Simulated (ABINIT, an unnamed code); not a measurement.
# AlP (F-43m): one start, several treatments of the self-energy

Aim: compare treatments of exchange, screening and correlation for the gap of AlP (F-43m).

Main program and level: ABINIT 10.8.3; PBE and many-body steps on it, plane waves.

**1. Set-up**

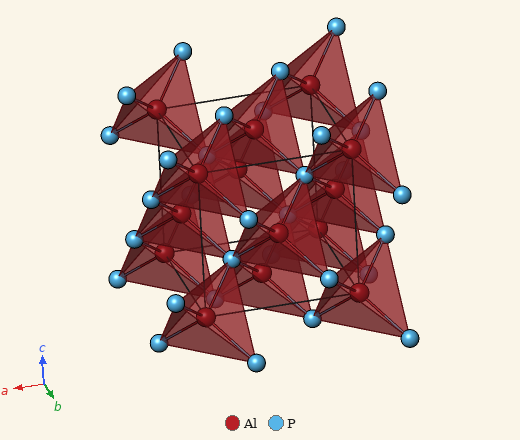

The starting structure, seen from a free direction (aluminium red, phosphorus blue). This picture shows the conventional cell, with its axes. Some periodic images of atoms are drawn too.

The cell and positions are those that the Materials Project relaxed with its own functionals (PBE, PBE+U or r2SCAN), kept fixed.

**2. Empty states on the mesh, 6×6×6 mesh, 756 bands**

This step: ABINIT 10.8.3; DFT, PBE, plane waves, norm-conserving pseudopotentials.

The sums over transitions need many empty states on a uniform mesh; this step solves for them.

Contents of run.abi:

```
acell 3*1.0 Angstrom
rprim 
  -0.000000000000 2.736483713000 2.736483713000
  2.736483713000 -0.000000000000 2.736483713000
  2.736483713000 2.736483713000 -0.000000000000
ntypat 2
znucl 13 15
natom 2
typat 1 2
xred 
  0.000000000000 0.000000000000 0.000000000000
  0.750000000000 0.750000000000 0.750000000000
pp_dirpath "pseudos"
pseudos "Al.upf, P.upf"
ecut 18
ngkpt 6 6 6
nshiftk 1
shiftk 0 0 0
kptopt 1
chksymbreak 0
irdden 1
istwfk *1
nband 756
prtvol 0
optdriver 6
gwr_task "HDIAGO"
paral_kgb 0
occopt 1
indata_prefix "in"
outdata_prefix "out"
tmpdata_prefix "tmp"
```

On the command line:

```bash
> OMP_NUM_THREADS=1 mpirun -n 8 abinit run.abi > log
```

What it wrote:

```text
.Version 10.8.3 of ABINIT. v10.8.2 released Aug 2026.

 Symmetries : space group F-4 3 m (#216); Bravais cF (face-center cubic)
[... echo of the input left out ...]
== DATASET  1 ==================================================================
-   mpi_nproc: 8, omp_nthreads: 1 (-1 if OMP is not activated)

--- !DatasetInfo
iteration_state: {dtset: 1, }
dimensions: {natom: 2, nkpt: 16, mband: 756, nsppol: 1, nspinor: 1, nspden: 1, mpw: 1018, }
cutoff_energies: {ecut:  18.0, pawecutdg:  -1.0, }
[...]
Indirect band gap semiconductor
 Fundamental gap:     1.587 (eV)
   VBM:     3.774 (eV) at k: [ 0.0000E+00,  0.0000E+00,  0.0000E+00]
   CBM:     5.362 (eV) at k: [ 5.0000E-01,  5.0000E-01,  0.0000E+00]
 Direct gap:         3.223 (eV) at k: [ 0.0000E+00,  0.0000E+00,  0.0000E+00]

== END DATASET(S) ==============================================================
================================================================================

 -outvars: echo values of variables after computation  --------
           etotal      0.0000000000E+00
            nband         756
             nkpt          16
          spgroup         216
 [... the other variables as echoed above ...]

 Calculation completed.
```

Run time: 5.8 s. Hardware: 8 MPI ranks of Arm Neoverse V2, shared host; peak memory 0.95 GiB; 45 s of CPU time.

Numbers from this step:

```yaml
gap: 1.587 eV
k_of_the_valence_top: 0, 0, 0
k_of_the_conduction_bottom: 0.5, 0.5, 0
least_direct_gap: 3.223 eV
k_points_computed: 16
lowest_point_of_the_top_converged_band_above_the_valence_top: 383.3628 eV
```

On this mesh the gap is 1.587 eV.

The density comes from a self-consistent run that is not shown.

**3. Screening, 6×6×6 mesh, 307 bands, screening to 283 eV**

The RPA dielectric matrix is built and inverted for each q.

This step: RPA screening on PBE, plane waves, norm-conserving pseudopotentials.

run.abi, as its differences from that of step 2:

```diff
@@ -20,10 +20,11 @@
 chksymbreak 0
-irdden 1
 istwfk *1
-nband 756
-prtvol 0
-optdriver 6
-gwr_task "HDIAGO"
-paral_kgb 0
 occopt 1
+irdwfk 1
+optdriver 3
+nband 307
+ecuteps 10.4
+inclvkb 2
+awtr 1
+symchi 1
 indata_prefix "in"
```

What it wrote:

```text
.Version 10.8.3 of ABINIT. v10.8.2 released Aug 2026.

 Symmetries : space group F-4 3 m (#216); Bravais cF (face-center cubic)
[... echo of the input left out ...]
== DATASET  1 ==================================================================
-   mpi_nproc: 8, omp_nthreads: 1 (-1 if OMP is not activated)

--- !DatasetInfo
iteration_state: {dtset: 1, }
dimensions: {natom: 2, nkpt: 16, mband: 307, nsppol: 1, nspinor: 1, nspden: 1, mpw: 1018, }
cutoff_energies: {ecut:  18.0, pawecutdg:  -1.0, }
electrons: {nelect:   8.00000000E+00, charge:   0.00000000E+00, occopt:   1.00000000E+00, tsmear:   1.00000000E-02, }

 SCREENING: Calculation of the susceptibility and dielectric matrices

 Based on a program developped by R.W. Godby, V. Olevano, G. Onida, and L. Reining.
 Incorporated in ABINIT by V. Olevano, G.-M. Rignanese, and M. Torrent.
.Using double precision arithmetic ; gwpc =  8

[... cell and pseudopotentials left out ...]
--------------------------------------------------------------------------------

 ==== K-mesh for the wavefunctions ====
 Number of points in the irreducible wedge :    16
[... list of points left out ...]
 Together with 24 symmetry operations and time-reversal symmetry
 yields   216 points in the full Brillouin Zone.

 ==== Q-mesh for the screening function ====
 Number of points in the irreducible wedge :    16
[... list of points left out ...]
 Together with 24 symmetry operations and time-reversal symmetry
 yields   216 points in the full Brillouin Zone.

 setmesh: FFT mesh size selected  =    25x   25x   25
          total number of points  =        15625

 vcoul_init : cutoff-mode = AUXILIARY_FUNCTION
 q-points for optical limit:   1
     1)      0.000010    0.000020    0.000030

- screening: taking advantage of time-reversal symmetry
- Maximum band index for partially occupied states nbvw = 4
- Remaining bands to be divided among processors   nbcw = 303
- Number of bands treated by each node ~37

 Number of electrons calculated from density =    8.0000; Expected =    8.0000
 average of density, n =  0.028926
 r_s =    2.0209
 omega_plasma =   16.4058 [eV]

 calculating chi0 at frequencies [eV] :
  1    0.000000E+00    0.000000E+00
  2    0.000000E+00    1.640582E+01

--------------------------------------------------------------------------------
  q-point number  1        q = ( 0.000000, 0.000000, 0.000000) [r.l.u.]
--------------------------------------------------------------------------------
[... chi0 elements left out ...]
 For q-point:  0.000010 0.000020 0.000030
  dielectric constant =   8.3297
  dielectric constant without local fields =   9.5864

  Average fulfillment of the sum rule on Im[epsilon] for q-point    1 :     94.76  [%]
[... wings left out ...]
  q-point number  2        q = ( 0.166667, 0.000000, 0.000000) [r.l.u.]
--------------------------------------------------------------------------------
[... chi0 elements left out ...]
  Average fulfillment of the sum rule on Im[epsilon] for q-point    2 :     95.09  [%]

 [... 14 further q-points ...]
```

Run time: 2.6 min. Hardware: 8 MPI ranks; peak memory 2.6 GiB.

Numbers from this step:

| Property | Result |
| --- | --- |
| ε∞ with local fields, on this mesh, along the program's q direction | 8.330 |
| the same without local fields | 9.586 |
| plasma frequency | 16.41 eV |
| plane waves in the screening matrix | 459 |

Local fields lower ε∞ by 13 %.

**4. G0W0, Godby-Needs plasmon pole**

The self-energy is evaluated for the states that the input lists, and the levels follow from it, in one-shot runs by the linearised quasiparticle equation.

This step: G0W0 on PBE, plane waves, norm-conserving pseudopotentials.

run.abi, as its differences from that of step 3:

```diff
@@ -23,8 +23,17 @@
 irdwfk 1
-optdriver 3
+optdriver 4
 nband 307
+gwcalctyp 0
+ecutsigx 18
+symsigma 1
+nkptgw 2
+kptgw 
+  0.0000000000 0.0000000000 0.0000000000
+  0.5000000000 0.5000000000 0.0000000000
+bdgw 
+  2 8
+  3 6
 ecuteps 10.4
-inclvkb 2
-awtr 1
-symchi 1
+irdscr 1
+ppmodel 1
 indata_prefix "in"
```

What it wrote:

```text
.Version 10.8.3 of ABINIT. v10.8.2 released Aug 2026.

 Symmetries : space group F-4 3 m (#216); Bravais cF (face-center cubic)
[... echo of the input left out ...]
== DATASET  1 ==================================================================
-   mpi_nproc: 8, omp_nthreads: 1 (-1 if OMP is not activated)

--- !DatasetInfo
iteration_state: {dtset: 1, }
dimensions: {natom: 2, nkpt: 16, mband: 307, nsppol: 1, nspinor: 1, nspden: 1, mpw: 1018, }
cutoff_energies: {ecut:  18.0, pawecutdg:  -1.0, }
electrons: {nelect:   8.00000000E+00, charge:   0.00000000E+00, occopt:   1.00000000E+00, tsmear:   1.00000000E-02, }

 SIGMA: Calculation of the GW corrections

 Based on a program developped by R.W. Godby, V. Olevano, G. Onida, and L. Reining.
 Incorporated in ABINIT by V. Olevano, G.-M. Rignanese, and M. Torrent.
.Using double precision arithmetic ; gwpc =  8

[... cell and pseudopotentials left out ...]
--------------------------------------------------------------------------------

 ==== K-mesh for the wavefunctions ====
 Number of points in the irreducible wedge :    16
[... list of points left out ...]
 Together with 24 symmetry operations and time-reversal symmetry
 yields   216 points in the full Brillouin Zone.

 ==== Q-mesh for screening function ====
 Number of points in the irreducible wedge :    16
[... list of points left out ...]
 Together with 24 symmetry operations and time-reversal symmetry
 yields   216 points in the full Brillouin Zone.

 vcoul_init : cutoff-mode = AUXILIARY_FUNCTION
 q-points for optical limit:   1
     1)      0.000010    0.000020    0.000030
 setmesh: FFT mesh size selected  =    27x   27x   27
          total number of points  =        19683

 Number of electrons calculated from density =    8.0000; Expected =    8.0000
 average of density, n =  0.028926
 r_s =    2.0209
 omega_plasma =   16.4058 [eV]

 === KS Band Gaps ===
  >>>> For spin  1
   Minimum direct gap =   3.2230 [eV], located at k-point      :   0.0000  0.0000  0.0000
   Fundamental gap    =   1.5875 [eV], Top of valence bands at :   0.0000  0.0000  0.0000
                                       Bottom of conduction at :   0.5000  0.5000  0.0000
 SIGMA fundamental parameters:
 PLASMON POLE MODEL  1
 number of plane-waves for SigmaX                  965
 number of plane-waves for SigmaC and W            459
 number of plane-waves for wavefunctions           965
 number of bands                                   307
 number of independent spin polarizations            1
 number of spinorial components                      1
 number of k-points in IBZ                          16
 number of q-points in IBZ                          16
 number of symmetry operations                      24
 number of k-points in BZ                          216
 number of q-points in BZ                          216
 number of frequencies for dSigma/dE                 9
 frequency step for dSigma/dE [eV]                0.25
 number of omega for Sigma on real axis              0
 max omega for Sigma on real axis  [eV]           0.00
 zcut for avoiding poles [eV]                     0.10

 EPSILON^-1 parameters (SCR file):
 dimension of the eps^-1 matrix on file            459
 dimension of the eps^-1 matrix used               459
 number of plane-waves for wavefunctions           965
 number of bands                                   307
 number of q-points in IBZ                          16
 number of frequencies                               2
 number of real frequencies                          1
 number of imag frequencies                          1

 matrix elements of self-energy operator (all in [eV])

 Perturbative Calculation

--- !SelfEnergy_ee
iteration_state: {dtset: 1, }
kpoint     : [   0.000,    0.000,    0.000, ]
spin       : 1
KS_gap     :    3.223
QP_gap     :    4.134
Delta_QP_KS:    0.911
data: !SigmaeeData |
     Band     E0 <VxcDFT>   SigX SigC(E0)      Z dSigC/dE  Sig(E)    E-E0       E
        2   3.774 -11.875 -14.037   1.061   0.764  -0.309 -12.716  -0.841   2.933
        3   3.774 -11.875 -14.037   1.061   0.764  -0.309 -12.716  -0.841   2.933
        4   3.774 -11.875 -14.037   1.061   0.764  -0.309 -12.716  -0.841   2.933
        5   6.997 -10.060  -5.680  -4.290   0.778  -0.285  -9.990   0.070   7.067
        6   8.322  -9.522  -4.977  -4.350   0.775  -0.290  -9.371   0.151   8.473
        7   8.322  -9.522  -4.977  -4.350   0.775  -0.290  -9.371   0.151   8.473
        8   8.322  -9.522  -4.977  -4.350   0.775  -0.290  -9.371   0.151   8.473

--- !SelfEnergy_ee
iteration_state: {dtset: 1, }
kpoint     : [   0.500,    0.500,    0.000, ]
spin       : 1
KS_gap     :    3.678
QP_gap     :    4.601
Delta_QP_KS:    0.923
data: !SigmaeeData |
     Band     E0 <VxcDFT>   SigX SigC(E0)      Z dSigC/dE  Sig(E)    E-E0       E
        3   1.684 -10.943 -13.997   1.823   0.753  -0.328 -11.870  -0.927   0.756
        4   1.684 -10.943 -13.997   1.823   0.753  -0.328 -11.870  -0.927   0.756
        5   5.362  -8.272  -4.607  -3.670   0.793  -0.261  -8.276  -0.004   5.358
        6   6.246  -8.990  -5.063  -3.788   0.789  -0.267  -8.881   0.109   6.355

== END DATASET(S) ==============================================================
================================================================================

 -outvars: echo values of variables after computation  --------
           etotal      0.0000000000E+00
            nband         307
             nkpt          16
          spgroup         216
 [... the other variables as echoed above ...]

 Calculation completed.
```

The job ended after 77 s (8 MPI ranks; peak memory 3.5 GiB).

Numbers from this step:

```yaml
g0w0_gap_on_the_points_computed: 2.425 eV
starting_gap_on_the_mesh: 1.587 eV
k_of_the_valence_top: 0, 0, 0
k_of_the_conduction_bottom: 0.5, 0.5, 0
z_at_the_valence_top: 0.764
z_at_the_conduction_bottom: 0.793
least_direct_g0w0_gap_on_the_computed_points: 4.134 eV
```

The gap on the mesh goes from 1.59 eV to 2.42 eV, a correction of +0.84 eV.

**5. G0W0, Hybertsen-Louie plasmon pole**

run.abi, as its differences from that of step 4:

```diff
@@ -37,3 +37,3 @@
 irdscr 1
-ppmodel 1
+ppmodel 2
 indata_prefix "in"
```

What it wrote:

```text
.Version 10.8.3 of ABINIT. v10.8.2 released Aug 2026.

 Symmetries : space group F-4 3 m (#216); Bravais cF (face-center cubic)
[... echo of the input left out ...]
== DATASET  1 ==================================================================
-   mpi_nproc: 8, omp_nthreads: 1 (-1 if OMP is not activated)

--- !DatasetInfo
iteration_state: {dtset: 1, }
dimensions: {natom: 2, nkpt: 16, mband: 307, nsppol: 1, nspinor: 1, nspden: 1, mpw: 1018, }
cutoff_energies: {ecut:  18.0, pawecutdg:  -1.0, }
electrons: {nelect:   8.00000000E+00, charge:   0.00000000E+00, occopt:   1.00000000E+00, tsmear:   1.00000000E-02, }

 SIGMA: Calculation of the GW corrections

 Based on a program developped by R.W. Godby, V. Olevano, G. Onida, and L. Reining.
 Incorporated in ABINIT by V. Olevano, G.-M. Rignanese, and M. Torrent.
.Using double precision arithmetic ; gwpc =  8

[... cell and pseudopotentials left out ...]
--------------------------------------------------------------------------------

 ==== K-mesh for the wavefunctions ====
 Number of points in the irreducible wedge :    16
[... list of points left out ...]
 Together with 24 symmetry operations and time-reversal symmetry
 yields   216 points in the full Brillouin Zone.

 ==== Q-mesh for screening function ====
 Number of points in the irreducible wedge :    16
[... list of points left out ...]
 Together with 24 symmetry operations and time-reversal symmetry
 yields   216 points in the full Brillouin Zone.

 vcoul_init : cutoff-mode = AUXILIARY_FUNCTION
 q-points for optical limit:   1
     1)      0.000010    0.000020    0.000030
 setmesh: FFT mesh size selected  =    27x   27x   27
          total number of points  =        19683

 Number of electrons calculated from density =    8.0000; Expected =    8.0000
[...]
number of omega for Sigma on real axis              0
 max omega for Sigma on real axis  [eV]           0.00
 zcut for avoiding poles [eV]                     0.10

 EPSILON^-1 parameters (SCR file):
 dimension of the eps^-1 matrix on file            459
 dimension of the eps^-1 matrix used               459
 number of plane-waves for wavefunctions           965
 number of bands                                   307
 number of q-points in IBZ                          16
 number of frequencies                               2
 number of real frequencies                          1
 number of imag frequencies                          1

 matrix elements of self-energy operator (all in [eV])

 Perturbative Calculation

--- !SelfEnergy_ee
iteration_state: {dtset: 1, }
kpoint     : [   0.000,    0.000,    0.000, ]
spin       : 1
KS_gap     :    3.223
QP_gap     :    4.221
Delta_QP_KS:    0.998
data: !SigmaeeData |
     Band     E0 <VxcDFT>   SigX SigC(E0)      Z dSigC/dE  Sig(E)    E-E0       E
        2   3.774 -11.875 -14.037   0.646   0.785  -0.273 -13.065  -1.190   2.584
        3   3.774 -11.875 -14.037   0.646   0.785  -0.273 -13.065  -1.190   2.584
        4   3.774 -11.875 -14.037   0.646   0.785  -0.273 -13.065  -1.190   2.584
[...]
--- !SelfEnergy_ee
iteration_state: {dtset: 1, }
kpoint     : [   0.500,    0.500,    0.000, ]
spin       : 1
KS_gap     :    3.678
QP_gap     :    4.734
Delta_QP_KS:    1.056
data: !SigmaeeData |
     Band     E0 <VxcDFT>   SigX SigC(E0)      Z dSigC/dE  Sig(E)    E-E0       E
[...]
5   5.362  -8.272  -4.607  -3.933   0.810  -0.234  -8.489  -0.217   5.145
        6   6.246  -8.990  -5.063  -4.080   0.806  -0.240  -9.113  -0.124   6.122

== END DATASET(S) ==============================================================
================================================================================

 -outvars: echo values of variables after computation  --------
           etotal      0.0000000000E+00
            nband         307
             nkpt          16
          spgroup         216
 [... the other variables as echoed above ...]

 Calculation completed.
```

Run time: 75 s. Hardware: 8 MPI ranks; peak memory 3.1 GiB.

This step gave:

| Item | Value |
| --- | --- |
| G0W0 gap on the points computed | 2.561 eV |
| starting gap on the mesh | 1.587 eV |
| k of the valence top | 0, 0, 0 |
| k of the conduction bottom | 0.5, 0.5, 0 |
| Z at the valence top | 0.785 |
| Z at the conduction bottom | 0.81 |
| least direct G0W0 gap on the computed points | 4.221 eV |

Against G0W0 in ABINIT (6×6×6 mesh, 307 bands, screening to 283 eV, Godby-Needs plasmon pole), the gap moves by +0.136 eV.

(Continued in part 2 of 2.)

[Paths, hosts, dates, memory and timing lines, banners, echoed tables and standing remarks are left out of the program output.]

[Logs are printed without paths, hosts, clocks, repeated set-up lines and the standing remarks that a program may print on its own settings, such as how far it seeks lower states.]

[Runs of the session that timed out or met a known fault of the program may be left out.]

[Hosts, paths, dates, database ids (printed as entryN), source tags and the programs' standing remarks are cut or masked in the printed files.]

[G0W0 gaps are taken among the corrected bands and points alone; a level outside them can change the order at an edge.]

[Where the unnamed code stands beside ABINIT at settings called matched, ABINIT's density can come from a denser mesh and the files from another edition; pairs whose starting gaps differed by over 0.03 eV were left out, so agreement reads better than it is.]
